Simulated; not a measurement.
# Pt: a trial structure relaxed, part 2 of 3

The task: take a trial cell of Pt to zero force and stress.

DFT PBE, scalar-relativistic, plane waves, PAW. Earlier steps stand in the parts before.

**3. Rough relaxation on the coarse mesh**

Changes to input.yaml since step 2:

```diff
@@ -25 +25,6 @@
   eigenvalues: true
+relax:
+  adjacent_minimum: "off"
+  f_tol: 0.04
+  max_steps: 70
+  cell: { stress_tol: 0.4 }
```

On the command line:

```bash
$ dft run input.yaml --threads 1 --pin off --max-ram 2560MiB --backend cpu --events-out ev --progress --plain --runs-dir out
```

What it wrote:

```text
Warning: RAYON_NUM_THREADS=1 ignored (pool sized by the plan → 1); use --threads N
Engine: dft, x86_64-unknown-linux-gnu
Pseudopotentials: kind: paw
Pseudopotential: Pt, paw, valence charge 18, recommended cutoff 420 eV (normal), Pt.paw
Functional definition: PBE
  parameter kappa = 0.804
  parameter beta = 0.06672455060314922
  exchange = pbe_x(kappa = kappa, mu = beta*pi^2/3)
  correlation = pbe_c(beta = beta)
Crystal: 6 atoms, lattice volume = 90.341 Å³
Basis set: ecut = 420 eV, 1753 PW (Γ), exchange–correlation on 60×60×80 points (8 copies of the dense FFT grid, shifted against one another)
Bands: 65, of which v1, the nominal top of the filled ones, is band 54 counted from 1 (53 counted from 0)
Symmetry: 24 space group operations
Space group: P6/mmm (ITA 191), of the structure as read, at distance tolerance 4.5e-5 Å
k-points: 21 of 144
Non-local potential: Pt, projectors of the file, l = 0: 3, l = 1: 2, l = 2: 2, l = 3: 1
PAW form: soft (Blöchl's): semilocal exchange-correlation on the pseudo side does not see the compensation charge
PAW one-centre angular grid: Pt, 590 points (default); XC on 64 Gauss nodes
Initial density: superposition of atomic densities (neutral atoms: chi_scale 0, normalization atom), corrected by the library's trained network
Initial wavefunctions: pseudopotential atomic-orbital guess
Functional: x = pbe(κ = 0.804, μ = 0.2195149727645171), c = pbe(β = 0.06672455060314922)
SCF iter   1: F=—  HF=-75133.659610 eV  |F-HF|=—  |Δ(HF+E_count)|=         —  Δρ=1.52e-2  dr2=1.10e-1  ethr=1.77e-3  ⟨swp⟩=5.8  Hψ=4667  notcnv=0  defer=21
preconditioner: auto → Kerker (q_TF=auto, 2.811 Å⁻¹)  [metal: Δε(μ)=0.045 eV  Ē_g=9.042 eV  σ=0.100 eV  W_gap=0.24  n_scr=34 (ndim 8)  ℏωp=30.3 eV  f_vac=0.000  D(μ)=10.65/eV (n_scr^D=134)]
SCF iter   2: F=—  HF=-75133.642879 eV  |F-HF|=—  |Δ(HF+E_count)|=   1.67e-2  Δρ=7.17e-3  dr2=3.30e-2  ethr=1.02e-4  ⟨swp⟩=1.0  Hψ=1575  notcnv=0  defer=26
SCF iter   3: F=—  HF=-75133.637357 eV  |F-HF|=—  |Δ(HF+E_count)|=   5.52e-3  Δρ=1.24e-3  dr2=1.61e-3  ethr=3.06e-5  ⟨swp⟩=2.4  Hψ=1993  notcnv=0  defer=26
SCF iter   4: F=—  HF=-75133.637260 eV  |F-HF|=—  |Δ(HF+E_count)|=   9.75e-5  Δρ=2.96e-4  dr2=1.02e-4  ethr=1.49e-6  ⟨swp⟩=1.6  Hψ=1381  notcnv=0  defer=26
SCF iter   5: F=—  HF=-75133.637237 eV  |F-HF|=—  |Δ(HF+E_count)|=   2.31e-5  Δρ=9.98e-5  dr2=8.90e-6  ethr=9.48e-8  ⟨swp⟩=2.2  Hψ=1858  notcnv=0  defer=26
SCF iter   6: F=—  HF=-75133.637241 eV  |F-HF|=—  |Δ(HF+E_count)|=   4.86e-6  Δρ=2.62e-5  dr2=8.97e-7  ethr=8.24e-9  ⟨swp⟩=2.2  Hψ=1726  notcnv=0  defer=26
SCF iter   7: F=-75133.637241 eV  HF=-75133.637241 eV  |F-HF|=5.53e-8  |Δ(HF+E_count)|=   8.88e-8  Δρ=7.81e-6  dr2=9.78e-8  ethr=9.26e-11  ⟨swp⟩=9.1  Hψ=5115  notcnv=0
SCF 1 converged in 7 iterations: F = -75133.637241 eV  dr2 = 9.78e-8
relax step   1: F+E_penalty+E_count = -75133.63724143 eV  Δ(F+E_penalty+E_count) = +0.000e0 eV  max|allowed force component| = 5.580e0 eV/Å  Δτ_max = 0.0000 Å  P = +43.018 GPa  Ω = 90.341 Å³  (7 SCF iters, dr2 threshold 1.00e-7 eV, accepted)
Crystal: 6 atoms, lattice volume = 100.278 Å³
Basis set: ecut = 420 eV, 1969 PW (Γ), exchange–correlation on 60×60×80 points (8 copies of the dense FFT grid, shifted against one another)
Initial density: handed on by an earlier stage of this run
Initial wavefunctions: those handed on with the density
iter 1 solved again at ethr=6.75e-4 eV; its pass at ethr=3.10e-3 eV (dr2=7.29e-1 eV) is discarded
SCF iter   1: F=—  HF=-75136.490783 eV  |F-HF|=—  |Δ(HF+E_count)|=         —  Δρ=3.16e-2  dr2=7.32e-1  ethr=6.75e-4  ⟨swp⟩=1.9  Hψ=6665  notcnv=0
preconditioner: auto → Kerker (q_TF=auto, 2.762 Å⁻¹)  [metal: Δε(μ)=0.020 eV  Ē_g=7.817 eV  σ=0.100 eV  W_gap=0.12  n_scr=34 (ndim 8)  ℏωp=28.7 eV  f_vac=0.000  D(μ)=17.05/eV (n_scr^D=286)]
SCF iter   2: F=—  HF=-75136.445136 eV  |F-HF|=—  |Δ(HF+E_count)|=   4.56e-2  Δρ=1.63e-2  dr2=2.30e-1  ethr=6.75e-4  ⟨swp⟩=1.0  Hψ=1365  notcnv=0
SCF iter   3: F=—  HF=-75136.428460 eV  |F-HF|=—  |Δ(HF+E_count)|=   1.67e-2  Δρ=2.10e-3  dr2=7.49e-3  ethr=2.13e-4  ⟨swp⟩=1.0  Hψ=1365  notcnv=0
SCF iter   4: F=—  HF=-75136.427624 eV  |F-HF|=—  |Δ(HF+E_count)|=   8.36e-4  Δρ=6.66e-4  dr2=4.11e-4  ethr=6.94e-6  ⟨swp⟩=1.0  Hψ=1405  notcnv=0  defer=1
SCF iter   5: F=—  HF=-75136.427523 eV  |F-HF|=—  |Δ(HF+E_count)|=   1.01e-4  Δρ=2.18e-4  dr2=7.33e-5  ethr=3.80e-7  ⟨swp⟩=2.2  Hψ=2180  notcnv=0  defer=1
SCF iter   6: F=—  HF=-75136.427514 eV  |F-HF|=—  |Δ(HF+E_count)|=   8.71e-6  Δρ=4.28e-5  dr2=1.57e-6  ethr=6.78e-8  ⟨swp⟩=1.1  Hψ=1355  notcnv=0  defer=1
SCF iter   7: F=-75136.427514 eV  HF=-75136.427514 eV  |F-HF|=2.71e-8  |Δ(HF+E_count)|=   7.10e-8  Δρ=1.11e-5  dr2=1.16e-7  ethr=5.56e-10  ⟨swp⟩=5.7  Hψ=4986  notcnv=0
SCF 2 converged in 7 iterations: F = -75136.427514 eV  dr2 = 1.16e-7
relax step   2: F+E_penalty+E_count = -75136.42751388 eV  Δ(F+E_penalty+E_count) = -2.790e0 eV  max|allowed force component| = 1.187e0 eV/Å  Δτ_max = 0.1334 Å  P = -2.949 GPa  Ω = 100.278 Å³  energy of the carried Pulay correction = -5.328e-3 eV  (7 SCF iters, dr2 threshold 6.00e-7 eV, accepted)
Crystal: 6 atoms, lattice volume = 96.509 Å³
Basis set: ecut = 420 eV, 1873 PW (Γ), exchange–correlation on 60×60×80 points (8 copies of the dense FFT grid, shifted against one another)
iter 1 solved again at ethr=2.68e-4 eV; its pass at ethr=3.10e-3 eV (dr2=2.90e-1 eV) is discarded
SCF iter   1: F=—  HF=-75137.046147 eV  |F-HF|=—  |Δ(HF+E_count)|=         —  Δρ=1.91e-2  dr2=2.87e-1  ethr=2.68e-4  ⟨swp⟩=2.0  Hψ=5929  notcnv=0
preconditioner: auto → Kerker (q_TF=auto, 2.780 Å⁻¹)  [metal: Δε(μ)=0.009 eV  Ē_g=8.111 eV  σ=0.100 eV  W_gap=0.05  n_scr=22 (ndim 8)  ℏωp=29.3 eV  f_vac=0.000  D(μ)=16.00/eV (n_scr^D=272)]
SCF iter   2: F=—  HF=-75137.025232 eV  |F-HF|=—  |Δ(HF+E_count)|=   2.09e-2  Δρ=9.42e-3  dr2=6.92e-2  ethr=2.65e-4  ⟨swp⟩=1.0  Hψ=1365  notcnv=0
SCF iter   3: F=—  HF=-75137.019155 eV  |F-HF|=—  |Δ(HF+E_count)|=   6.08e-3  Δρ=1.25e-3  dr2=1.18e-3  ethr=6.41e-5  ⟨swp⟩=1.0  Hψ=1366  notcnv=0
SCF iter   4: F=—  HF=-75137.019110 eV  |F-HF|=—  |Δ(HF+E_count)|=   4.54e-5  Δρ=2.60e-4  dr2=9.66e-5  ethr=1.09e-6  ⟨swp⟩=2.1  Hψ=2101  notcnv=0
SCF iter   5: F=—  HF=-75137.019088 eV  |F-HF|=—  |Δ(HF+E_count)|=   2.23e-5  Δρ=8.51e-5  dr2=7.87e-6  ethr=8.94e-8  ⟨swp⟩=1.0  Hψ=1366  notcnv=0
SCF iter   6: F=-75137.019086 eV  HF=-75137.019087 eV  |F-HF|=1.07e-7  |Δ(HF+E_count)|=   1.03e-6  Δρ=1.90e-5  dr2=3.65e-7  ethr=5.56e-10  ⟨swp⟩=3.5  Hψ=4819  notcnv=0
the search or the solves at the SCF's close seem to have found levels that the self-consistency loop had missed (the run counts 1). By its estimate they hold under 1e-12 electrons; where the run keeps them, the occupations were computed again with them
SCF 3 converged in 6 iterations: F = -75137.019086 eV  dr2 = 3.65e-7
relax step   3: F+E_penalty+E_count = -75137.01908645 eV  Δ(F+E_penalty+E_count) = -5.916e-1 eV  max|allowed force component| = 6.740e-1 eV/Å  Δτ_max = 0.0849 Å  P = +0.465 GPa  Ω = 96.509 Å³  energy of the carried Pulay correction = -3.374e-3 eV  (6 SCF iters, dr2 threshold 6.00e-7 eV, accepted)
Crystal: 6 atoms, lattice volume = 96.567 Å³
iter 1 solved again at ethr=6.51e-5 eV; its pass at ethr=3.10e-3 eV (dr2=7.03e-2 eV) is discarded
SCF iter   1: F=—  HF=-75137.123521 eV  |F-HF|=—  |Δ(HF+E_count)|=         —  Δρ=1.08e-2  dr2=6.77e-2  ethr=6.51e-5  ⟨swp⟩=1.3  Hψ=5577  notcnv=0
preconditioner: auto → Kerker (q_TF=auto, 2.780 Å⁻¹)  [metal: Δε(μ)=0.011 eV  Ē_g=8.126 eV  σ=0.100 eV  W_gap=0.06  n_scr=28 (ndim 8)  ℏωp=29.3 eV  f_vac=0.000  D(μ)=16.09/eV (n_scr^D=272)]
SCF iter   2: F=—  HF=-75137.118081 eV  |F-HF|=—  |Δ(HF+E_count)|=   5.44e-3  Δρ=5.14e-3  dr2=1.52e-2  ethr=6.27e-5  ⟨swp⟩=1.0  Hψ=1365  notcnv=0
SCF iter   3: F=—  HF=-75137.116942 eV  |F-HF|=—  |Δ(HF+E_count)|=   1.14e-3  Δρ=7.53e-4  dr2=3.13e-4  ethr=1.40e-5  ⟨swp⟩=1.0  Hψ=1366  notcnv=0
SCF iter   4: F=—  HF=-75137.116915 eV  |F-HF|=—  |Δ(HF+E_count)|=   2.74e-5  Δρ=1.22e-4  dr2=2.09e-5  ethr=2.89e-7  ⟨swp⟩=2.6  Hψ=2261  notcnv=0
SCF iter   5: F=—  HF=-75137.116914 eV  |F-HF|=—  |Δ(HF+E_count)|=   1.56e-6  Δρ=4.07e-5  dr2=1.10e-6  ethr=1.93e-8  ⟨swp⟩=1.1  Hψ=1367  notcnv=0
SCF iter   6: F=-75137.116913 eV  HF=-75137.116913 eV  |F-HF|=9.79e-9  |Δ(HF+E_count)|=   1.71e-7  Δρ=8.56e-6  dr2=5.34e-8  ethr=5.56e-10  ⟨swp⟩=4.4  Hψ=3976  notcnv=0
SCF 4 converged in 6 iterations: F = -75137.116913 eV  dr2 = 5.34e-8
relax step   4: F+E_penalty+E_count = -75137.11691333 eV  Δ(F+E_penalty+E_count) = -9.783e-2 eV  max|allowed force component| = 7.879e-3 eV/Å  Δτ_max = 0.0467 Å  P = -0.636 GPa  Ω = 96.567 Å³  energy of the carried Pulay correction = -3.404e-3 eV  (6 SCF iters, dr2 threshold 6.00e-7 eV, accepted)
Crystal: 6 atoms, lattice volume = 96.298 Å³
Basis set: ecut = 420 eV, 1861 PW (Γ), exchange–correlation on 60×60×80 points (8 copies of the dense FFT grid, shifted against one another)
iter 1 solved again at ethr=1.93e-6 eV; its pass at ethr=3.10e-3 eV (dr2=2.09e-3 eV) is discarded
SCF iter   1: F=—  HF=-75137.123435 eV  |F-HF|=—  |Δ(HF+E_count)|=         —  Δρ=1.97e-3  dr2=2.12e-3  ethr=1.93e-6  ⟨swp⟩=1.9  Hψ=6174  notcnv=0
preconditioner: auto → Kerker (q_TF=auto, 2.781 Å⁻¹)  [metal: Δε(μ)=0.026 eV  Ē_g=8.119 eV  σ=0.100 eV  W_gap=0.14  n_scr=28 (ndim 8)  ℏωp=29.3 eV  f_vac=0.000  D(μ)=16.42/eV (n_scr^D=272)]
SCF iter   2: F=—  HF=-75137.123142 eV  |F-HF|=—  |Δ(HF+E_count)|=   2.93e-4  Δρ=7.29e-4  dr2=3.16e-4  ethr=1.93e-6  ⟨swp⟩=1.0  Hψ=1365  notcnv=0
SCF iter   3: F=—  HF=-75137.123083 eV  |F-HF|=—  |Δ(HF+E_count)|=   5.94e-5  Δρ=1.36e-4  dr2=7.85e-6  ethr=2.92e-7  ⟨swp⟩=1.0  Hψ=1365  notcnv=0
iter 4 did not close the SCF: its close was put off for the readings that it lacked (scf_convergence_deferred on its scf_iter line)
SCF iter   4: F=-75137.123084 eV  HF=-75137.123084 eV  |F-HF|=1.15e-7  |Δ(HF+E_count)|=   1.43e-6  Δρ=1.43e-5  dr2=2.14e-7  ethr=7.27e-9  ⟨swp⟩=2.0  Hψ=2191  notcnv=0
iter 5 did not close the SCF: its close was put off for the readings that it lacked (scf_convergence_deferred on its scf_iter line)
SCF iter   5: F=-75137.123084 eV  HF=-75137.123084 eV  |F-HF|=2.08e-8  |Δ(HF+E_count)|=   1.16e-8  Δρ=3.84e-6  dr2=2.55e-8  ethr=1.98e-10  ⟨swp⟩=1.1  Hψ=1408  notcnv=0
SCF iter   6: F=-75137.123084 eV  HF=-75137.123084 eV  |F-HF|=1.46e-10  |Δ(HF+E_count)|=   1.92e-9  Δρ=9.78e-7  dr2=4.93e-10  ethr=2.36e-11  ⟨swp⟩=1.1  Hψ=2845  notcnv=0
SCF 5 converged in 6 iterations: F = -75137.123084 eV  dr2 = 4.93e-10
relax step   5: F+E_penalty+E_count = -75137.12308440 eV  Δ(F+E_penalty+E_count) = -6.171e-3 eV  max|allowed force component| = 1.596e-5 eV/Å  Δτ_max = 0.0004 Å  P = +0.036 GPa  Ω = 96.298 Å³  energy of the carried Pulay correction = -3.262e-3 eV  (6 SCF iters, dr2 threshold 6.00e-7 eV, accepted)
Basis set: ecut = 420 eV, 1861 PW (Γ), exchange–correlation on 64×64×80 points (8 copies of the dense FFT grid, shifted against one another)
Initial wavefunctions: pseudopotential atomic-orbital guess (no wavefunctions were taken with the density)
iter 1 solved again at ethr=3.75e-8 eV; its pass at ethr=3.10e-3 eV (dr2=4.05e-5 eV) is discarded
SCF iter   1: F=—  HF=-75137.125643 eV  |F-HF|=—  |Δ(HF+E_count)|=         —  Δρ=4.28e-4  dr2=8.13e-6  ethr=3.75e-8  ⟨swp⟩=3.0  Hψ=7669  notcnv=0
preconditioner: auto → Kerker (q_TF=auto, 2.781 Å⁻¹)  [metal: Δε(μ)=0.028 eV  Ē_g=8.119 eV  σ=0.100 eV  W_gap=0.15  n_scr=28 (ndim 8)  ℏωp=29.3 eV  f_vac=0.000  D(μ)=16.38/eV (n_scr^D=272)]
SCF iter   2: F=—  HF=-75137.125888 eV  |F-HF|=—  |Δ(HF+E_count)|=   2.45e-4  Δρ=2.17e-4  dr2=1.99e-6  ethr=7.53e-9  ⟨swp⟩=1.0  Hψ=1365  notcnv=0
SCF iter   3: F=—  HF=-75137.125971 eV  |F-HF|=—  |Δ(HF+E_count)|=   8.38e-5  Δρ=1.41e-5  dr2=2.27e-8  ethr=1.84e-9  ⟨swp⟩=2.5  Hψ=2159  notcnv=0
iter 4 did not close the SCF: its close was put off for the readings that it lacked (scf_convergence_deferred on its scf_iter line)
SCF iter   4: F=-75137.125972 eV  HF=-75137.125972 eV  |F-HF|=9.02e-10  |Δ(HF+E_count)|=   2.48e-7  Δρ=1.61e-6  dr2=6.73e-10  ethr=2.10e-11  ⟨swp⟩=2.2  Hψ=2078  notcnv=0
iter 5 did not close the SCF: its close was put off for the readings that it lacked (scf_convergence_deferred on its scf_iter line)
SCF iter   5: F=-75137.125972 eV  HF=-75137.125972 eV  |F-HF|=1.46e-11  |Δ(HF+E_count)|=   1.00e-9  Δρ=2.20e-7  dr2=4.81e-11  ethr=1.00e-12  ⟨swp⟩=1.0  Hψ=1365  notcnv=0
SCF iter   6: F=-75137.125972 eV  HF=-75137.125972 eV  |F-HF|=1.46e-11  |Δ(HF+E_count)|=  1.46e-11  Δρ=5.39e-8  dr2=2.87e-12  ethr=1.00e-12  ⟨swp⟩=1.2  Hψ=2854  notcnv=0
SCF 6 converged in 6 iterations: F = -75137.125972 eV  dr2 = 2.87e-12
relax step   6: F+E_penalty+E_count = -75137.12597163 eV  Δ(F+E_penalty+E_count) = -2.887e-3 eV  max|allowed force component| = 1.473e-5 eV/Å  Δτ_max = 0.0000 Å  P = +0.049 GPa  Ω = 96.298 Å³  stress off target by 6.08e-2 GPa  SCF on the basis re-selected at this cell (its energy is not comparable with the rows above)  (6 SCF iters)
basis re-selected at this cell: Δ(F+E_penalty+E_count) = -2.887e-3 eV, ΔP = +0.012 GPa vs the last step (what re-selecting the basis moved, of the pressure what is left beyond the Pulay correction that the steps carried, after the strain that the cell walked since its last selection, with what the two solves' SCF thresholds leave and, on support functions, any second-order correction that the steps lacked; it is no measure of the basis error at this ecutwfc). The dense FFT grid was sized anew with the basis: this SCF ran on 32×32×40 points, the steps before it on 30×30×40, so part of this shift can come from that change (see relax.cell in the input reference). This SCF's stress stands 6.08e-2 GPa from its target on what of the cell is left free (relax.cell.stress_tol is 4.00e-1 GPa) and its largest allowed force component is 1.47e-5 eV/Å (relax.f_tol is 4.00e-2 eV/Å): within both
SCF converged after 6 iterations
Free energy (F): -75137.125972 eV
Harris-Foulkes:  -75137.125972 eV  (|F-HF|=1.46e-11)
Internal energy: -75137.044068 eV  (E = F + TS)
E sigma→0 (E₀):  -75137.085020 eV
Entropy (-TS):   -0.081904 eV (-13.651 meV/atom)
Fermi energy:    21.473203 eV
--- Per-component energies (eV) ---
  E_band       = -940.049165
  E_kinetic    = 3822.115525
  E_local      = -9313.449015  (includes V_loc(G=0)·N_el)
  E_nonlocal   = 1200.394859
  E_hartree    = 3448.074739
  E_xc         = -1568.511913
  E_vxc        = -1814.052570  (∫ρ·V_xc dr)
  E_paw        = -56724.209820  (= ΣΔE_a)
  E_vpaw       = -1731.208668  (= ΣTr[D̂ρ^β])
  E_aug_tail   = 0.001163  (compensation charges beyond the density's cutoff)
  E_ewald      = -16001.459606
  E_smearing   = -0.081904  (= −TS)
  E_closure    = -0.000000  (closes the sum)
  Σ components = -75137.125972   (vs F -75137.125972, Δ=0.00e0)
--- Forces (eV/Å), atoms counted from 1 ---
  atom   1  Pt    -0.00000000     0.00000000     0.00000000
  atom   2  Pt    -0.00000000     0.00000000    -0.00001473
  atom   3  Pt     0.00000000    -0.00000000     0.00000000
  atom   4  Pt     0.00000000     0.00000000     0.00001473
  atom   5  Pt    -0.00000000    -0.00000000     0.00001473
  atom   6  Pt    -0.00000000    -0.00000000    -0.00001473
  max |Σ_I F_I| component: 3.70e-17 eV/Å
--- Stress (GPa, compression-positive) ---
        0.042668       0.000000       0.000000
        0.000000       0.042668       0.000000
        0.000000       0.000000       0.060772
  P = ⅓ Tr σ = 0.0487 GPa (0.487 kbar)
--- Band table (eV; the first three rows and the last of 21) ---
  k-point 0: bands = ["-76.8091", "-76.7941", "-76.7693", "-76.7550", "-76.5468", "-76.5324", "-31.2188", "-31.2188", "-31.1877", "-31.1877", "-31.1191", "-31.0436", "-30.9869", "-30.9420", "-30.9420", "-30.8746", "-30.8746", "-30.8212", "-30.7493", "-30.7144", "-30.7144", "-30.7011", "-30.7011", "-30.6707", "11.9790", "15.3323", "15.6172", "15.6250", "15.6250", "16.0388", "16.0388", "16.9083", "17.4765", "17.4765", "17.5263", "17.5263", "17.6106", "17.6207", "18.4571", "18.4571", "18.6122", "18.6122", "18.6606", "18.6606", "19.5256", "19.5256", "19.6417", "19.6417", "20.9467", "20.9467", "21.3465", "21.3465", "21.7940", "21.7940", "22.5759", "23.6774", "24.0567", "26.4353", "27.4290", "28.7414", "28.7414", "28.7851", "28.7851", "29.3017", "29.8956"]
  k-point 1: bands = ["-76.8069", "-76.7963", "-76.7672", "-76.7571", "-76.5447", "-76.5345", "-31.2143", "-31.2143", "-31.1923", "-31.1923", "-31.0762", "-31.0011", "-30.9413", "-30.9331", "-30.9331", "-30.8857", "-30.8857", "-30.8655", "-30.7930", "-30.7177", "-30.7113", "-30.7113", "-30.7021", "-30.7021", "12.3920", "14.8464", "15.7664", "15.8617", "15.8617", "16.2316", "16.2316", "17.1989", "17.1989", "17.2782", "17.2782", "17.5210", "17.5666", "18.0419", "18.3938", "18.3938", "18.4166", "18.4166", "18.8434", "18.8434", "19.5646", "19.5646", "19.8918", "19.8918", "20.7967", "20.7967", "21.3175", "21.3175", "21.3961", "21.4107", "21.5889", "21.5889", "25.9973", "26.3706", "27.5352", "28.4701", "28.5112", "29.0792", "29.0792", "29.2295", "29.2295"]
  k-point 2: bands = ["-76.8016", "-76.8016", "-76.7621", "-76.7621", "-76.5396", "-76.5396", "-31.2033", "-31.2033", "-31.2033", "-31.2033", "-30.9715", "-30.9715", "-30.9104", "-30.9104", "-30.9104", "-30.9104", "-30.8977", "-30.8977", "-30.8302", "-30.8302", "-30.7057", "-30.7057", "-30.7057", "-30.7057", "13.4873", "13.4873", "16.4889", "16.4889", "16.4889", "16.4889", "16.7280", "16.7280", "16.7280", "16.7280", "16.7873", "16.7873", "18.3429", "18.3429", "18.3429", "18.3429", "19.2170", "19.2170", "19.2570", "19.2570", "19.2570", "19.2570", "19.3453", "19.3453", "20.4070", "20.4070", "20.4070", "20.4070", "21.3394", "21.3394", "21.3394", "21.3394", "26.2728", "26.2728", "27.8616", "27.8616", "29.6659", "29.6659", "29.6659", "29.6659", "30.0204"]
  k-point 20: bands = ["-76.7818", "-76.7818", "-76.7818", "-76.7818", "-76.5398", "-76.5398", "-31.2459", "-31.2459", "-31.0572", "-31.0572", "-31.0572", "-31.0572", "-30.9387", "-30.9387", "-30.9387", "-30.9387", "-30.8524", "-30.8524", "-30.8267", "-30.8267", "-30.7113", "-30.7113", "-30.7113", "-30.7113", "15.3747", "15.3747", "15.9605", "15.9605", "15.9605", "15.9605", "16.5118", "16.5118", "17.6150", "17.6150", "17.6150", "17.6150", "17.7573", "17.7573", "17.7573", "17.7573", "18.5871", "18.5871", "18.5871", "18.5871", "18.6969", "18.6969", "20.2898", "20.2898", "20.7544", "20.7544", "20.7544", "20.7544", "21.1614", "21.1614", "21.5809", "21.5809", "22.6796", "22.6796", "22.6796", "22.6796", "30.8268", "30.8268", "33.0977", "33.0977", "33.0977"]
--- Relaxed structure (5 steps of the walk, 5 accepted, 1 SCFs on fresh bases) ---
  F+E_penalty+E_count = -75137.12597163 eV   max|allowed force component| = 1.473e-5 eV/Å   (the final SCF, on the basis selected at the relaxed cell)
  cell:  # Å, volume = 96.2981 Å³
    - [4.521212583084302, 0.0, 0.0]
    - [-2.260606291542151, 3.915484952860867, 0.0]
    - [0.0, 0.0, 5.439730689530671]
  atoms:
    - { symbol: Pt, position: [-9.848706145421726e-35, 4.358989754732426e-36, 0.5] }
    - { symbol: Pt, position: [0.6666666666666667, 0.33333333333333337, 0.7500001484914828] }
    - { symbol: Pt, position: [3.959228447078663e-35, 8.717979509464852e-36, 0.0] }
    - { symbol: Pt, position: [0.6666666666666667, 0.33333333333333337, 0.24999985150851733] }
    - { symbol: Pt, position: [0.33333333333333337, 0.6666666666666667, 0.24999985150851733] }
    - { symbol: Pt, position: [0.33333333333333337, 0.6666666666666667, 0.7500001484914828] }
```

It took 70 s on 1 thread of Intel Xeon at 2.50GHz (Skylake/Cascade Lake), shared host; peak memory 0.43 GiB.

Step by step:

```csv
step,E - E(step 1) (eV/cell),largest force component (eV/Å),pressure (GPa),volume (Å³)
1,0.0000,5.5804,43.02,90.34
2,-2.7903,1.1867,-2.95,100.28
3,-3.3818,0.6740,0.47,96.51
4,-3.4797,0.0079,-0.64,96.57
5,-3.4858,0.0000,0.04,96.30
6,-3.4887,0.0000,0.05,96.30
```

Step 1 is the start. Step 6 repeats the geometry before it on a plane-wave basis chosen anew for that cell, so its energy need not be comparable with the rows above.

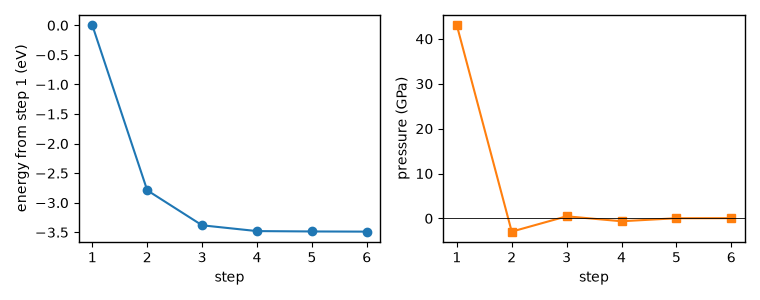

Energy and pressure along the relaxation.

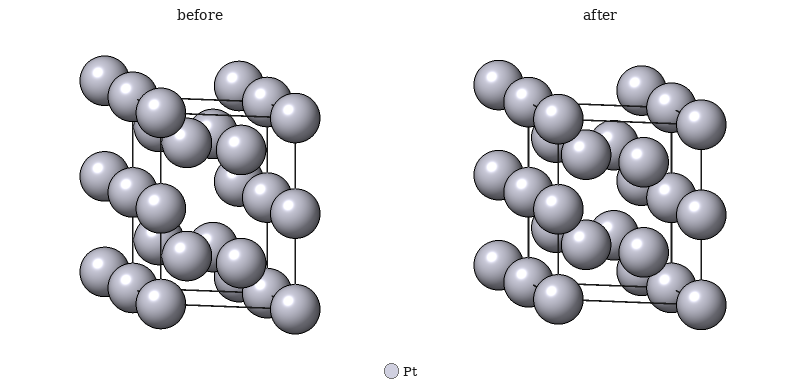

The structure before (left) and after (right) the relaxation, drawn at the same scale.

|  | before | after | change |
| --- | --- | --- | --- |
| a (Å) | 4.252 | 4.521 | +6.3 % |
| b (Å) | 4.252 | 4.521 | +6.3 % |
| c (Å) | 5.771 | 5.440 | -5.7 % |
| volume (Å³/atom) | 15.06 | 16.05 | +6.6 % |
| shortest distance (Å) | 2.355 | 2.610 | +10.9 % |
| space group (0.01 Å) | P6/mmm | P6/mmm | same |

The run keeps the 24 symmetry operations of the start, so it could not have lowered the symmetry.

[end of part 2 of 3]
